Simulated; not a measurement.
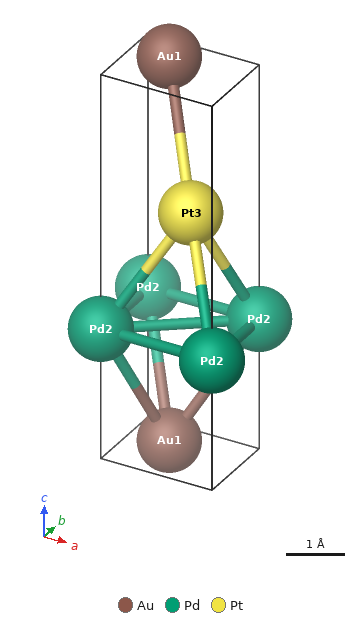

The structure (ball-and-stick view of the cell of the calculation, seen slightly off an axis; atoms are numbered from 1 in the order of the input). An atom can appear more than once, as a periodic image.

# Single-point calculation of PdPtAu

System: PdPtAu (P3m1, 3 atoms in the cell).
Method: DFT, r2SCAN, plane waves, PAW, no spin polarisation.

The structure derives from a Materials Project entry. Figures and captions count atoms from 1; the log counts them from 0 in places.

Input file:
```yaml
crystal:
  lattice:
    - [2.849517659466, 2.886758843508e-11, 0.0]
    - [-1.424758829758, 2.467754681615, 0.0]
    - [0.0, 0.0, 6.9863801153]
  atoms:
    - { symbol: Au, position: [0.3333333333333, 0.6666666666667, 0.002954] }
    - { symbol: Pd, position: [0.0, 0.0, 0.337955] }
    - { symbol: Pt, position: [0.6666666666667, 0.3333333333333, 0.659091] }
basis:
  ecutwfc: "600 eV"
  ecutrho_ratio: 4
kpoints:
  mp_grid: { grid: [14, 14, 6] }
hamiltonian:
  xc: r2scan
scf:
  occupations: { method: gaussian, width: 0.05 }
output:
  forces: true
  stress: true
```

Run as:
```bash
dft run input.yaml --threads 4 --pin off --max-ram 9216MiB --backend cpu --events-out ev --progress --plain --runs-dir out
```

Log:
```
Engine: dft, aarch64-unknown-linux-gnu
Pseudopotentials: kind: paw
Pseudopotential: Au, paw, valence charge 19, recommended cutoff 500 eV (meta_gga), Au.paw
Pseudopotential: Pd, paw, valence charge 18, recommended cutoff 500 eV (meta_gga), Pd.paw
Pseudopotential: Pt, paw, valence charge 18, recommended cutoff 500 eV (meta_gga), Pt.paw
Functional definition: r2SCAN
  parameter k0 = 0.174
  parameter k1 = 0.065
  parameter a1 = 4.9479
  exchange = r2scan_x(k0 = k0, k1 = k1, a1 = a1)
  correlation = r2scan_c
Crystal: 3 atoms, lattice volume = 49.128 Å³
Basis set: ecut = 600 eV, 1647 PW (Γ), exchange–correlation on 96×96×240 points (64 copies of the dense FFT grid, shifted against one another)
Bands: 32, of which v1, the nominal top of the filled ones, is band 28 counted from 1 (27 counted from 0)
Symmetry: 6 space group operations
Space group: P3m1 (ITA 156), of the structure as read, at distance tolerance 3.7e-5 Å
k-points: 128 of 1176 (time reversal used)
Non-local potential: Au, projectors of the file, l = 0: 3, l = 1: 2, l = 2: 2, l = 3: 1
Non-local potential: Pd, projectors of the file, l = 0: 2, l = 1: 2, l = 2: 2, l = 3: 1
Non-local potential: Pt, projectors of the file, l = 0: 3, l = 1: 2, l = 2: 2, l = 3: 1
PAW form: soft (Blöchl's): semilocal exchange-correlation on the pseudo side does not see the compensation charge
PAW frozen core: Au, regenerated for the run's functional (the file was generated under x = pbe(κ = 0.804, μ = 0.2195149727645171), c = pbe(β = 0.06672455060314922))
PAW frozen core: Pd, regenerated for the run's functional (the file was generated under x = pbe(κ = 0.804, μ = 0.2195149727645171), c = pbe(β = 0.06672455060314922))
PAW frozen core: Pt, regenerated for the run's functional (the file was generated under x = pbe(κ = 0.804, μ = 0.2195149727645171), c = pbe(β = 0.06672455060314922))
PAW one-centre angular grid: Au, 590 points (default); XC on 160 Gauss nodes
PAW one-centre angular grid: Pd, 590 points (default); XC on 160 Gauss nodes
PAW one-centre angular grid: Pt, 590 points (default); XC on 160 Gauss nodes
Initial density: superposition of atomic densities (neutral atoms: chi_scale 0, normalization atom), corrected by the library's trained network
Initial wavefunctions: pseudopotential atomic-orbital guess
Functional: x = r2scan, c = r2scan; τ floored in thin density (d = 2e-4 eV/Å³)
SCF iter   1: F=—  HF=-32686.064788 eV  |F-HF|=—  |Δ(HF+E_count)|=         —  Δρ=1.76e-2  dr2=1.49e-1  dr2_τ=2.02e-2  ethr=1.77e-3  ⟨swp⟩=6.3  Hψ=15637  notcnv=0
preconditioner: auto → Kerker (q_TF=auto, 2.780 Å⁻¹)  [metal: Δε(μ)=0.008 eV  Ē_g=8.480 eV  σ=0.050 eV  W_gap=0.09  n_scr=24 (ndim 8)  ℏωp=29.5 eV  f_vac=0.000  D(μ)=4.54/eV (n_scr^D=50)]
SCF iter   2: F=—  HF=-32686.058301 eV  |F-HF|=—  |Δ(HF+E_count)|=   6.49e-3  Δρ=7.60e-3  dr2=2.74e-2  dr2_τ=4.43e-3  ethr=2.70e-4  ⟨swp⟩=2.6  Hψ=7224  notcnv=0  defer=60
SCF iter   3: F=—  HF=-32686.059148 eV  |F-HF|=—  |Δ(HF+E_count)|=   8.47e-4  Δρ=3.81e-3  dr2=9.64e-3  dr2_τ=1.05e-3  ethr=4.99e-5  ⟨swp⟩=2.2  Hψ=4720  notcnv=0  defer=60
SCF iter   4: F=—  HF=-32686.059184 eV  |F-HF|=—  |Δ(HF+E_count)|=   3.53e-5  Δρ=1.99e-3  dr2=2.78e-3  dr2_τ=1.71e-4  ethr=1.75e-5  ⟨swp⟩=1.0  Hψ=4040  notcnv=0  defer=60
SCF iter   5: F=—  HF=-32686.059253 eV  |F-HF|=—  |Δ(HF+E_count)|=   6.95e-5  Δρ=9.88e-4  dr2=1.08e-3  dr2_τ=6.63e-5  ethr=5.05e-6  ⟨swp⟩=2.0  Hψ=5188  notcnv=0  defer=60
SCF iter   6: F=—  HF=-32686.059262 eV  |F-HF|=—  |Δ(HF+E_count)|=   8.44e-6  Δρ=4.97e-4  dr2=2.89e-4  dr2_τ=5.20e-6  ethr=1.97e-6  ⟨swp⟩=1.0  Hψ=4036  notcnv=0  defer=60
SCF iter   7: F=—  HF=-32686.059281 eV  |F-HF|=—  |Δ(HF+E_count)|=   1.93e-5  Δρ=7.75e-5  dr2=8.08e-6  dr2_τ=2.24e-7  ethr=5.25e-7  ⟨swp⟩=1.1  Hψ=4068  notcnv=0  defer=60
SCF iter   8: F=—  HF=-32686.059307 eV  |F-HF|=—  |Δ(HF+E_count)|=   2.64e-5  Δρ=2.78e-5  dr2=7.68e-7  dr2_τ=2.25e-8  ethr=1.47e-8  ⟨swp⟩=2.0  Hψ=5795  notcnv=0  defer=60
SCF iter   9: F=-32686.059308 eV  HF=-32686.059308 eV  |F-HF|=4.26e-8  |Δ(HF+E_count)|=   1.29e-7  Δρ=7.66e-6  dr2=7.11e-8  dr2_τ=1.92e-9  ethr=1.82e-10  ⟨swp⟩=3.1  Hψ=15326  notcnv=0
SCF 1 converged in 9 iterations: F = -32686.059308 eV  dr2 = 7.11e-8
  greatest PAW one-centre occupation: 1.003 electrons in one spin orbital (limit 2), on the Pd atom at site 1 (counted from 0), in its partial waves of l = 0
SCF converged after 9 iterations
Free energy (F): -32686.059308 eV
Harris-Foulkes:  -32686.059308 eV  (|F-HF|=4.26e-8)
Internal energy: -32686.053287 eV  (E = F + TS)
E sigma→0 (E₀):  -32686.056297 eV
Entropy (-TS):   -0.006020 eV (-2.007 meV/atom)
Fermi energy:    19.482199 eV
--- Per-component energies (eV) ---
  E_band       = -587.662355
  E_kinetic    = 1756.299625
  E_local      = -5136.803420  (includes V_loc(G=0)·N_el)
  E_nonlocal   = 496.145700
  E_hartree    = 2066.412210
  E_xc         = -627.273735
  E_vxc        = -874.860229  (∫ρ·V_xc dr)
  E_paw        = -22983.246815  (= ΣΔE_a)
  E_vpaw       = -1020.757192  (= ΣTr[D̂ρ^β])
  E_aug_tail   = 0.000478  (compensation charges beyond the density's cutoff)
  E_vtau       = 59.478077  (kinetic-family band-sum trace: ∫τ·v_τ [+ j·A + Jᵃ·Aᵃ] dr)
  E_ewald      = -8256.727426
  E_core_change = -0.859905  (= ΣΔE_core)
  E_smearing   = -0.006020  (= −TS)
  E_closure    = 0.000000  (closes the sum)
  Σ components = -32686.059308   (vs F -32686.059308, Δ=0.00e0)
--- Forces (eV/Å), atoms counted from 1 ---
  atom   1  Au    -0.00000000     0.00000000    -0.00795642
  atom   2  Pd    -0.00000000    -0.00000000    -0.10950514
  atom   3  Pt     0.00000000    -0.00000000     0.11746568
  max |Σ_I F_I| component: 4.12e-6 eV/Å
--- Stress (GPa, compression-positive) ---
       -6.499935      -0.000000       0.000000
       -0.000000      -6.499935      -0.000000
        0.000000      -0.000000      -5.163661
  P = ⅓ Tr σ = -6.0545 GPa (-60.545 kbar)
```

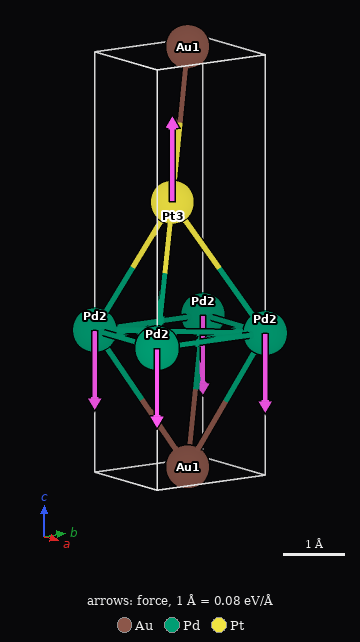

Forces on the atoms as pink arrows (ball-and-stick view of the cell of the calculation, seen slightly off an axis; atoms are numbered from 1 in the order of the input); the smallest are left out. The largest act on Pt3 (0.12 eV/Å); Pd2 (0.11 eV/Å). The geometry is not a stationary point of this energy.

Summary:

```tsv
quantity	value
outcome	converged
space group (tolerance 0.01 Å)	P3m1 (156)
electrons treated	55
free energy	−32686.0593 eV
Fermi energy	19.482 eV
pressure	−6.05 GPa
largest force (length of the vector)	0.117 eV/Å
hardware	4 threads of Arm Neoverse V2, 24 GiB of memory available, shared host
wall time	9.5 s (CPU time 37 s)
peak memory	0.62 GiB
```

Notes:

Settings chosen away from the usual ones: basis.ecutwfc = "600 eV". Spin–orbit coupling is left out, which matters for Au and Pt. The cell is under a tension of 6.1 GPa at this level, so it is not at its equilibrium volume.
